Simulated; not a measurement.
**Geometry relaxation, with input and output: CuO (part 1 of 3)**

CuO (slab, 24 atoms in the cell), computed with DFT PBEsol, scalar-relativistic, plane waves, PAW, no spin polarisation.

The structure derives from an entry of the Crystallography Open Database. Figures and captions count atoms from 1; the log counts them from 0 in places.

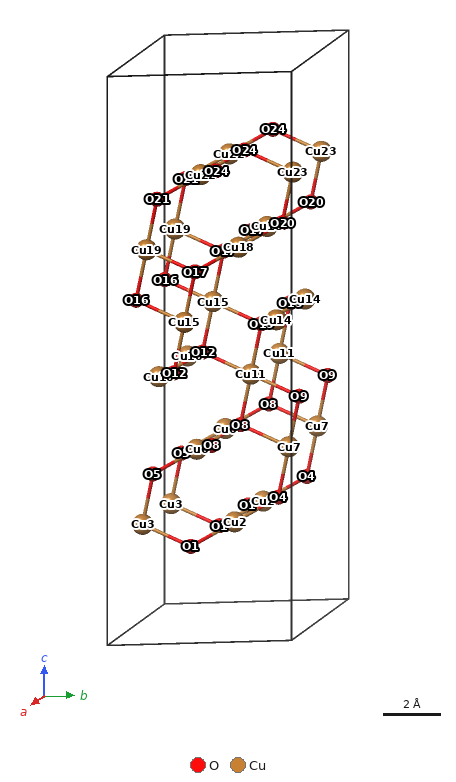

**Figure 1.** The starting structure (ball-and-stick view of the 2 × 1 repeat of the cell, with the vacuum cut short, seen slightly off an axis; atoms are numbered from 1 in the order of the input).

### Input
```yaml
crystal:
  lattice:
    - [2.8941164853, 0.0, 0.0]
    - [-2.8817219752, 5.8573403097, 0.0]
    - [0.0, 0.0, 28.8375271895]
  atoms:
    - { symbol: O, position: [0.9410455288, 0.4447531224, 0.2600777782] }
    - { symbol: Cu, position: [0.6292174632, 0.6337158041, 0.2818856257] }
    - { symbol: Cu, position: [0.6292174632, 0.1337158041, 0.2818856257] }
    - { symbol: O, position: [0.3173893976, 0.8226784858, 0.3036934732] }
    - { symbol: O, position: [0.6938571709, 0.2005636584, 0.3473235279] }
    - { symbol: Cu, position: [0.3820291053, 0.3895263401, 0.3691313754] }
    - { symbol: Cu, position: [0.3820291053, 0.8895263401, 0.3691313754] }
    - { symbol: O, position: [0.0702010397, 0.5784890219, 0.3909392229] }
    - { symbol: O, position: [0.446668813, 0.9563741945, 0.4345692776] }
    - { symbol: Cu, position: [0.1348407474, 0.1453368762, 0.4563771251] }
    - { symbol: Cu, position: [0.1348407474, 0.6453368762, 0.4563771251] }
    - { symbol: O, position: [0.8230126818, 0.3342995579, 0.4781849726] }
    - { symbol: O, position: [0.1994804552, 0.7121847305, 0.5218150274] }
    - { symbol: Cu, position: [0.8876523896, 0.9011474123, 0.5436228749] }
    - { symbol: Cu, position: [0.8876523896, 0.4011474123, 0.5436228749] }
    - { symbol: O, position: [0.575824324, 0.090110094, 0.5654307224] }
    - { symbol: O, position: [0.9522920973, 0.4679952666, 0.6090607771] }
    - { symbol: Cu, position: [0.6404640317, 0.6569579483, 0.6308686246] }
    - { symbol: Cu, position: [0.6404640317, 0.1569579483, 0.6308686246] }
    - { symbol: O, position: [0.3286359661, 0.8459206301, 0.6526764721] }
    - { symbol: O, position: [0.7051037394, 0.2238058026, 0.6963065268] }
    - { symbol: Cu, position: [0.3932756738, 0.4127684844, 0.7181143743] }
    - { symbol: Cu, position: [0.3932756738, 0.9127684844, 0.7181143743] }
    - { symbol: O, position: [0.0814476082, 0.6017311661, 0.7399222218] }
basis:
  ecutwfc: 420
kpoints:
  mp_grid: { grid: [13, 6, 1] }
hamiltonian:
  xc: pbesol
scf:
  occupations: { method: gaussian, width: 0.1 }
output:
  forces: true
  eigenvalues: true
  write_density: true
  write_potential: true
  elf: true
  volumetric_format: npy
relax:
  adjacent_minimum: "off"
  f_tol: 0.02
  max_steps: 60
efield:
  axis: 3
  dipole_correction: true
```

Machine: 2 threads of Arm Neoverse V2, 24 GiB of memory available, shared host.

Command:
```bash
dft run input.yaml --threads 2 --pin off --max-ram 5120MiB --backend cpu --events-out ev --progress --plain --runs-dir out
```

### Log
```
Engine: dft, aarch64-unknown-linux-gnu
Pseudopotentials: kind: paw
Pseudopotential: O, paw, valence charge 6, recommended cutoff 420 eV (normal), O.paw
Pseudopotential: Cu, paw, valence charge 19, recommended cutoff 420 eV (normal), Cu.paw
Functional definition: PBEsol
  exchange = pbesol_x
  correlation = pbesol_c
Crystal: 24 atoms, lattice volume = 488.849 Å³
Basis set: ecut = 420 eV, 9515 PW (Γ), exchange–correlation on 40×90×400 points (8 copies of the dense FFT grid, shifted against one another)
Bands: 180, of which v1, the nominal top of the filled ones, is band 150 counted from 1 (149 counted from 0)
Symmetry: 1 space group operations
k-points: 40 of 78 (time reversal used)
Non-local potential: O, projectors of the file, l = 0: 2, l = 1: 2, l = 2: 1
Non-local potential: Cu, projectors of the file, l = 0: 3, l = 1: 2, l = 2: 3, l = 3: 1
PAW form: soft (Blöchl's): semilocal exchange-correlation on the pseudo side does not see the compensation charge
PAW frozen core: O, regenerated for the run's functional, and the local potential with it (the file was generated under x = pbe(κ = 0.804, μ = 0.2195149727645171), c = pbe(β = 0.06672455060314922))
PAW frozen core: Cu, regenerated for the run's functional, and the local potential with it (the file was generated under x = pbe(κ = 0.804, μ = 0.2195149727645171), c = pbe(β = 0.06672455060314922))
PAW one-centre angular grid: O, 110 points (default); XC on 64 Gauss nodes
PAW one-centre angular grid: Cu, 590 points (default); XC on 64 Gauss nodes
Initial density: superposition of atomic densities (neutral atoms: chi_scale 0, normalization atom), corrected by the library's trained network
Initial wavefunctions: pseudopotential atomic-orbital guess
Functional: x = pbesol(κ = 0.804, μ = 0.12345679012345678), c = pbesol(β = 0.046)
SCF iter   1: F=—  HF=-85777.578767 eV  |F-HF|=—  |Δ(HF+E_count)|=         —  Δρ=1.60e-2  dr2=2.66e0  ethr=1.77e-3  p=-0.000 e·Å  D=-3.72e-13 V/Å  ΔV_dip=0.00 eV  dr2_dipole=6.95e-7  V_vac-E_F(+/−)=5.65/5.65 eV  ⟨swp⟩=6.4  Hψ=27242  notcnv=0  defer=453
efield: sawtooth ramp at fractional position 0.9500 (placed from the atoms, in the widest stretch of the axis that holds none; the zero of the levels goes with the place), width 0.1000; the density the first Hamiltonian is built on has a dipole p = -0.000 e·Å; the dipole correction subtracts the counter field D = -3.72e-13 V/Å, which shifts the + side's vacuum level by +0.00 eV against the − side's; the planar-averaged density in the ramp window peaks in size at 5.5e-5 e/Å³
preconditioner: auto → LDOS  [metal: Δε(μ)=0.011 eV  Ē_g=10.359 eV  σ=0.100 eV  W_gap=0.06  n_scr=140 (ndim 8)  ℏωp=24.0 eV  f_vac=0.463  D(μ)=13.55/eV (n_scr^D=78)  β→1.0]
SCF iter   2: F=—  HF=-85777.706801 eV  |F-HF|=—  |Δ(HF+E_count)|=   1.28e-1  Δρ=2.04e-2  dr2=1.11e0  ethr=8.87e-4  p=0.000 e·Å  D=4.16e-5 V/Å  ΔV_dip=-0.00 eV  dr2_dipole=8.91e-8  V_vac-E_F(+/−)=5.71/5.72 eV  ⟨swp⟩=2.1  Hψ=12400  notcnv=0  defer=792
SCF iter   3: F=—  HF=-85777.379224 eV  |F-HF|=—  |Δ(HF+E_count)|=   3.28e-1  Δρ=5.25e-3  dr2=7.74e-2  ethr=3.71e-4  p=0.000 e·Å  D=1.83e-5 V/Å  ΔV_dip=-0.00 eV  dr2_dipole=1.40e-6  V_vac-E_F(+/−)=5.61/5.61 eV  ⟨swp⟩=2.0  Hψ=10348  notcnv=0  defer=792
SCF iter   4: F=—  HF=-85777.368687 eV  |F-HF|=—  |Δ(HF+E_count)|=   1.05e-2  Δρ=2.05e-3  dr2=1.47e-2  ethr=2.58e-5  p=0.000 e·Å  D=1.26e-5 V/Å  ΔV_dip=-0.00 eV  dr2_dipole=4.13e-6  V_vac-E_F(+/−)=5.59/5.59 eV  ⟨swp⟩=2.0  Hψ=10340  notcnv=0  defer=789
SCF iter   5: F=—  HF=-85777.368009 eV  |F-HF|=—  |Δ(HF+E_count)|=   6.78e-4  Δρ=1.38e-3  dr2=6.88e-3  ethr=4.89e-6  p=-0.000 e·Å  D=-7.24e-6 V/Å  ΔV_dip=0.00 eV  dr2_dipole=6.45e-6  V_vac-E_F(+/−)=5.57/5.57 eV  ⟨swp⟩=2.0  Hψ=10206  notcnv=0  defer=789
SCF iter   6: F=—  HF=-85777.366700 eV  |F-HF|=—  |Δ(HF+E_count)|=   1.31e-3  Δρ=4.65e-4  dr2=1.01e-3  ethr=2.29e-6  p=-0.000 e·Å  D=-1.09e-6 V/Å  ΔV_dip=0.00 eV  dr2_dipole=4.59e-8  V_vac-E_F(+/−)=5.57/5.57 eV  ⟨swp⟩=1.9  Hψ=8916  notcnv=0  defer=779
SCF iter   7: F=—  HF=-85777.366965 eV  |F-HF|=—  |Δ(HF+E_count)|=   2.66e-4  Δρ=1.74e-4  dr2=1.67e-4  ethr=3.38e-7  p=-0.000 e·Å  D=-4.27e-6 V/Å  ΔV_dip=0.00 eV  dr2_dipole=1.84e-7  V_vac-E_F(+/−)=5.57/5.57 eV  ⟨swp⟩=1.9  Hψ=8562  notcnv=0  defer=775
SCF iter   8: F=—  HF=-85777.367083 eV  |F-HF|=—  |Δ(HF+E_count)|=   1.18e-4  Δρ=8.60e-5  dr2=3.58e-5  ethr=5.58e-8  p=0.000 e·Å  D=8.99e-7 V/Å  ΔV_dip=-0.00 eV  dr2_dipole=1.70e-8  V_vac-E_F(+/−)=5.57/5.57 eV  ⟨swp⟩=2.0  Hψ=8762  notcnv=0  defer=775
iter 9 did not close the SCF: its close was put off until two iterations running show no level that it waits for move by more than its bar (scf_convergence_deferred on its scf_iter line)
SCF iter   9: F=-85777.367113 eV  HF=-85777.367112 eV  |F-HF|=9.67e-7  |Δ(HF+E_count)|=   2.84e-5  Δρ=3.92e-5  dr2=6.43e-6  ethr=3.33e-9  p=-0.000 e·Å  D=-9.08e-7 V/Å  ΔV_dip=0.00 eV  dr2_dipole=1.13e-8  V_vac-E_F(+/−)=5.57/5.57 eV  ⟨swp⟩=21.4  Hψ=77665  notcnv=0
iter 10 did not close the SCF: its close was put off until two iterations running show no level that it waits for move by more than its bar (scf_convergence_deferred on its scf_iter line)
SCF iter  10: F=-85777.367118 eV  HF=-85777.367117 eV  |F-HF|=4.78e-7  |Δ(HF+E_count)|=   5.66e-6  Δρ=1.64e-5  dr2=1.08e-6  ethr=2.14e-9  p=0.000 e·Å  D=3.06e-7 V/Å  ΔV_dip=-0.00 eV  dr2_dipole=6.52e-9  V_vac-E_F(+/−)=5.57/5.57 eV  ⟨swp⟩=13.8  Hψ=56457  notcnv=0
SCF iter  11: F=-85777.367119 eV  HF=-85777.367118 eV  |F-HF|=5.27e-7  |Δ(HF+E_count)|=   7.60e-7  Δρ=6.89e-6  dr2=2.26e-7  ethr=3.61e-10  p=-0.000 e·Å  D=-1.09e-7 V/Å  ΔV_dip=0.00 eV  dr2_dipole=7.05e-10  V_vac-E_F(+/−)=5.57/5.57 eV  ⟨swp⟩=11.7  Hψ=52940  notcnv=0
SCF 1 converged in 11 iterations: F = -85777.367119 eV  dr2 = 2.26e-7
  greatest PAW one-centre occupation: 1.000 electrons in one spin orbital (limit 2), on the Cu atom at site 2 (counted from 0), in its partial waves of l = 0
relax step   1: F+E_penalty+E_count = -85777.36711866 eV  Δ(F+E_penalty+E_count) = +0.000e0 eV  max|allowed force component| = 1.082e0 eV/Å  Δτ_max = 0.0000 Å  (11 SCF iters, dr2 threshold 1.00e-5 eV, accepted)
Initial density: handed on by an earlier stage of this run
Initial wavefunctions: those handed on with the density
iter 1 solved again at ethr=2.71e-5 eV; its pass at ethr=3.10e-3 eV (dr2=8.12e-2 eV) is discarded
SCF iter   1: F=—  HF=-85777.603207 eV  |F-HF|=—  |Δ(HF+E_count)|=         —  Δρ=5.32e-3  dr2=8.23e-2  ethr=2.71e-5  p=-0.000 e·Å  D=-1.09e-7 V/Å  ΔV_dip=0.00 eV  dr2_dipole=7.92e-10  V_vac-E_F(+/−)=5.57/5.57 eV  ⟨swp⟩=2.0  Hψ=21273  notcnv=0  defer=771
efield: sawtooth ramp at fractional position 0.9500 (handed on by an earlier solve), width 0.1000; the density the first Hamiltonian is built on has a dipole p = -0.000 e·Å; the dipole correction subtracts the counter field D = -1.09e-7 V/Å, which shifts the + side's vacuum level by +0.00 eV against the − side's; the planar-averaged density in the ramp window peaks in size at 4.6e-6 e/Å³
preconditioner: auto → LDOS  [metal: Δε(μ)=0.007 eV  Ē_g=10.450 eV  σ=0.100 eV  W_gap=0.04  n_scr=140 (ndim 8)  ℏωp=24.0 eV  f_vac=0.464  D(μ)=14.22/eV (n_scr^D=86)  β→1.0]
SCF iter   2: F=—  HF=-85777.584398 eV  |F-HF|=—  |Δ(HF+E_count)|=   1.88e-2  Δρ=2.03e-3  dr2=2.74e-2  ethr=2.71e-5  p=-0.000 e·Å  D=-5.15e-6 V/Å  ΔV_dip=0.00 eV  dr2_dipole=4.95e-8  V_vac-E_F(+/−)=5.57/5.57 eV  ⟨swp⟩=2.0  Hψ=12262  notcnv=0  defer=771
SCF iter   3: F=—  HF=-85777.577461 eV  |F-HF|=—  |Δ(HF+E_count)|=   6.94e-3  Δρ=1.34e-3  dr2=6.94e-3  ethr=9.12e-6  p=0.000 e·Å  D=1.75e-5 V/Å  ΔV_dip=-0.00 eV  dr2_dipole=7.34e-8  V_vac-E_F(+/−)=5.52/5.52 eV  ⟨swp⟩=2.0  Hψ=10846  notcnv=0  defer=771
SCF iter   4: F=—  HF=-85777.576852 eV  |F-HF|=—  |Δ(HF+E_count)|=   6.09e-4  Δρ=3.79e-4  dr2=6.29e-4  ethr=2.31e-6  p=0.000 e·Å  D=2.90e-6 V/Å  ΔV_dip=-0.00 eV  dr2_dipole=1.88e-7  V_vac-E_F(+/−)=5.53/5.53 eV  ⟨swp⟩=2.0  Hψ=10311  notcnv=0  defer=771
SCF iter   5: F=—  HF=-85777.576965 eV  |F-HF|=—  |Δ(HF+E_count)|=   1.14e-4  Δρ=3.27e-4  dr2=5.17e-4  ethr=2.10e-7  p=0.000 e·Å  D=2.95e-6 V/Å  ΔV_dip=-0.00 eV  dr2_dipole=1.49e-7  V_vac-E_F(+/−)=5.53/5.53 eV  ⟨swp⟩=2.0  Hψ=10706  notcnv=0  defer=771
SCF iter   6: F=—  HF=-85777.576995 eV  |F-HF|=—  |Δ(HF+E_count)|=   2.95e-5  Δρ=2.26e-4  dr2=2.57e-4  ethr=1.72e-7  p=0.000 e·Å  D=1.35e-6 V/Å  ΔV_dip=-0.00 eV  dr2_dipole=2.70e-8  V_vac-E_F(+/−)=5.53/5.53 eV  ⟨swp⟩=1.1  Hψ=6451  notcnv=0  defer=771
SCF iter   7: F=—  HF=-85777.576998 eV  |F-HF|=—  |Δ(HF+E_count)|=   3.26e-6  Δρ=1.15e-4  dr2=6.28e-5  ethr=2.44e-8  p=0.000 e·Å  D=1.37e-6 V/Å  ΔV_dip=-0.00 eV  dr2_dipole=2.27e-8  V_vac-E_F(+/−)=5.53/5.53 eV  ⟨swp⟩=19.6  Hψ=68791  notcnv=0
SCF iter   8: F=-85777.577004 eV  HF=-85777.576998 eV  |F-HF|=5.91e-6  |Δ(HF+E_count)|=   1.52e-7  Δρ=2.40e-5  dr2=2.12e-6  ethr=2.09e-8  p=0.000 e·Å  D=3.07e-8 V/Å  ΔV_dip=-0.00 eV  dr2_dipole=1.97e-11  V_vac-E_F(+/−)=5.53/5.53 eV  ⟨swp⟩=15.2  Hψ=69646  notcnv=0
SCF 2 converged in 8 iterations: F = -85777.577004 eV  dr2 = 2.12e-6
[... from here on the iterations of each SCF are left out, up to the last one ...]
relax step   2: F+E_penalty+E_count = -85777.57700380 eV  Δ(F+E_penalty+E_count) = -2.099e-1 eV  max|allowed force component| = 6.596e-1 eV/Å  Δτ_max = 0.0428 Å  (8 SCF iters, dr2 threshold 7.32e-5 eV, accepted)
efield: sawtooth ramp at fractional position 0.9500 (handed on by an earlier solve), width 0.1000; the density the first Hamiltonian is built on has a dipole p = 0.000 e·Å; the dipole correction subtracts the counter field D = 3.08e-8 V/Å, which shifts the + side's vacuum level by -0.00 eV against the − side's; the planar-averaged density in the ramp window peaks in size at 1.3e-5 e/Å³
preconditioner: auto → LDOS  [metal: Δε(μ)=0.003 eV  Ē_g=10.481 eV  σ=0.100 eV  W_gap=0.02  n_scr=140 (ndim 8)  ℏωp=24.0 eV  f_vac=0.467  D(μ)=13.96/eV (n_scr^D=86)  β→1.0]
SCF 3 converged in 8 iterations: F = -85777.771485 eV  dr2 = 1.08e-5
relax step   3: F+E_penalty+E_count = -85777.77148471 eV  Δ(F+E_penalty+E_count) = -1.945e-1 eV  max|allowed force component| = 3.341e-1 eV/Å  Δτ_max = 0.1114 Å  (8 SCF iters, dr2 threshold 2.72e-5 eV, accepted)
efield: sawtooth ramp at fractional position 0.9500 (handed on by an earlier solve), width 0.1000; the density the first Hamiltonian is built on has a dipole p = 0.000 e·Å; the dipole correction subtracts the counter field D = 5.74e-8 V/Å, which shifts the + side's vacuum level by -0.00 eV against the − side's; the planar-averaged density in the ramp window peaks in size at 1.2e-5 e/Å³
preconditioner: auto → LDOS  [metal: Δε(μ)=0.004 eV  Ē_g=10.480 eV  σ=0.100 eV  W_gap=0.02  n_scr=140 (ndim 8)  ℏωp=24.0 eV  f_vac=0.467  D(μ)=14.00/eV (n_scr^D=86)  β→1.0]
SCF 4 converged in 7 iterations: F = -85777.786642 eV  dr2 = 1.76e-5
relax step   4: F+E_penalty+E_count = -85777.78664187 eV  Δ(F+E_penalty+E_count) = -1.516e-2 eV  max|allowed force component| = 5.329e-2 eV/Å  Δτ_max = 0.0453 Å  (7 SCF iters, dr2 threshold 2.86e-5 eV, accepted)
SCF iter   1: F=—  HF=-85777.789959 eV  |F-HF|=—  |Δ(HF+E_count)|=         —  Δρ=1.52e-3  dr2=7.21e-3  ethr=2.83e-5  p=0.000 e·Å  D=3.40e-7 V/Å  ΔV_dip=-0.00 eV  dr2_dipole=5.60e-10  V_vac-E_F(+/−)=5.42/5.42 eV  ⟨swp⟩=2.0  Hψ=13075  notcnv=0  defer=786
efield: sawtooth ramp at fractional position 0.9500 (handed on by an earlier solve), width 0.1000; the density the first Hamiltonian is built on has a dipole p = 0.000 e·Å; the dipole correction subtracts the counter field D = 3.40e-7 V/Å, which shifts the + side's vacuum level by -0.00 eV against the − side's; the planar-averaged density in the ramp window peaks in size at 1.2e-5 e/Å³
preconditioner: auto → LDOS  [metal: Δε(μ)=0.009 eV  Ē_g=10.479 eV  σ=0.100 eV  W_gap=0.05  n_scr=140 (ndim 8)  ℏωp=24.0 eV  f_vac=0.467  D(μ)=13.98/eV (n_scr^D=86)  β→1.0]
SCF iter   2: F=—  HF=-85777.788242 eV  |F-HF|=—  |Δ(HF+E_count)|=   1.72e-3  Δρ=4.74e-4  dr2=1.04e-3  ethr=2.40e-6  p=0.000 e·Å  D=2.51e-7 V/Å  ΔV_dip=-0.00 eV  dr2_dipole=8.55e-10  V_vac-E_F(+/−)=5.42/5.42 eV  ⟨swp⟩=2.0  Hψ=13658  notcnv=0  defer=786
SCF iter   3: F=—  HF=-85777.788073 eV  |F-HF|=—  |Δ(HF+E_count)|=   1.69e-4  Δρ=3.52e-4  dr2=4.95e-4  ethr=3.46e-7  p=0.000 e·Å  D=6.63e-7 V/Å  ΔV_dip=-0.00 eV  dr2_dipole=2.15e-9  V_vac-E_F(+/−)=5.42/5.42 eV  ⟨swp⟩=2.1  Hψ=10911  notcnv=0  defer=786
SCF iter   4: F=—  HF=-85777.788047 eV  |F-HF|=—  |Δ(HF+E_count)|=   2.64e-5  Δρ=8.69e-5  dr2=4.93e-5  ethr=1.65e-7  p=0.000 e·Å  D=5.38e-8 V/Å  ΔV_dip=-0.00 eV  dr2_dipole=9.73e-10  V_vac-E_F(+/−)=5.42/5.42 eV  ⟨swp⟩=2.0  Hψ=9114  notcnv=0  defer=786
SCF iter   5: F=—  HF=-85777.787383 eV  |F-HF|=—  |Δ(HF+E_count)|=   6.65e-4  Δρ=8.16e-5  dr2=2.99e-5  ethr=1.64e-8  p=0.000 e·Å  D=4.69e-8 V/Å  ΔV_dip=-0.00 eV  dr2_dipole=5.74e-10  V_vac-E_F(+/−)=5.42/5.42 eV  ⟨swp⟩=2.0  Hψ=10094  notcnv=0  defer=786
SCF iter   6: F=—  HF=-85777.787392 eV  |F-HF|=—  |Δ(HF+E_count)|=   9.00e-6  Δρ=3.03e-5  dr2=3.81e-6  ethr=9.95e-9  p=-0.000 e·Å  D=-1.99e-9 V/Å  ΔV_dip=0.00 eV  dr2_dipole=2.29e-10  V_vac-E_F(+/−)=5.42/5.42 eV  ⟨swp⟩=2.0  Hψ=7209  notcnv=0  defer=786
SCF iter   7: F=—  HF=-85777.787396 eV  |F-HF|=—  |Δ(HF+E_count)|=   4.04e-6  Δρ=8.69e-6  dr2=3.31e-7  ethr=1.27e-9  p=-0.000 e·Å  D=-6.93e-8 V/Å  ΔV_dip=0.00 eV  dr2_dipole=2.35e-12  V_vac-E_F(+/−)=5.42/5.42 eV  ⟨swp⟩=1.9  Hψ=7780  notcnv=0  defer=786
SCF iter   8: F=-85777.787396 eV  HF=-85777.787396 eV  |F-HF|=3.71e-7  |Δ(HF+E_count)|=   2.89e-8  Δρ=3.30e-6  dr2=6.16e-8  ethr=3.33e-11  p=-0.000 e·Å  D=-2.87e-8 V/Å  ΔV_dip=0.00 eV  dr2_dipole=1.74e-11  V_vac-E_F(+/−)=5.42/5.42 eV  ⟨swp⟩=16.6  Hψ=55841  notcnv=0
SCF 5 converged in 8 iterations: F = -85777.787396 eV  dr2 = 6.16e-8
relax step   5: F+E_penalty+E_count = -85777.78739599 eV  Δ(F+E_penalty+E_count) = -7.541e-4 eV  max|allowed force component| = 4.503e-3 eV/Å  Δτ_max = 0.0099 Å  (8 SCF iters, accepted)
```

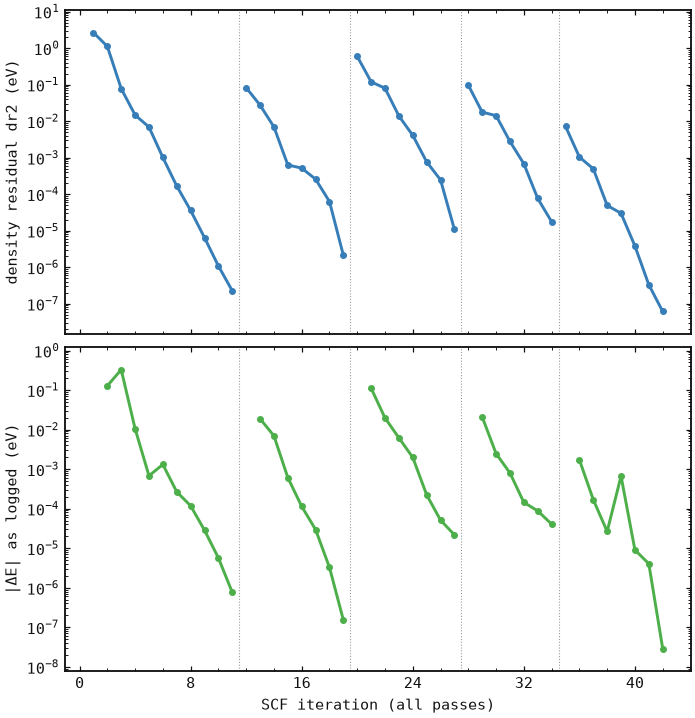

**Figure 2.** Convergence of the self-consistent field: density residual dr2 and size of the energy change against the SCF iteration. The dotted lines part the SCF passes of the relaxation: geometry steps, rejected trials and re-solves on a re-selected basis. The 5 passes take 7 to 11 iterations each, 42 in all.

The PBEsol relaxation behind this (24 atoms in its input) needed 27 min (wall time) on 2 threads of Arm Neoverse V2. The machine was shared, and the program was a development build.
